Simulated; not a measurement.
# GdRh₂Ge₂: which moments are parallel?

GdRh₂Ge₂, tetragonal, space group I4/mmm (No. 139). Collinear spins, PBEsol+U. Red arrows stand for moments up, blue ones for moments down; the arrows' direction in space is only a way to draw them. Other atoms are drawn small. Thin lines mark a cell that repeats in the calculation.

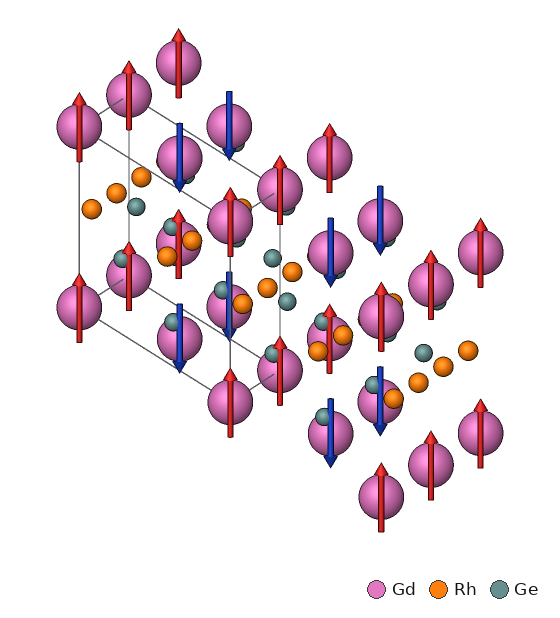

The Gd atoms carry 7.12 μB each, as the program attributes them to the atoms. Counted once each, as many moments point up as down, so the order is antiferromagnetic; the picture shows some atoms more than once. Seen from any one Gd atom, all four Gd at 4.12 Å are antiparallel; all four Gd at 5.83 Å are parallel; of the 8 Gd at 5.95 Å, 4 are parallel and 4 antiparallel. One run doesn't tell whether another order has a lower energy.

The run (SCF, PBEsol+U, spin-polarised, GdGe2Rh2, 10 atoms, k-mesh 14×14×7, cutoff 420 eV) took 2.1 min on 4 threads of Arm Neoverse V1, shared host.
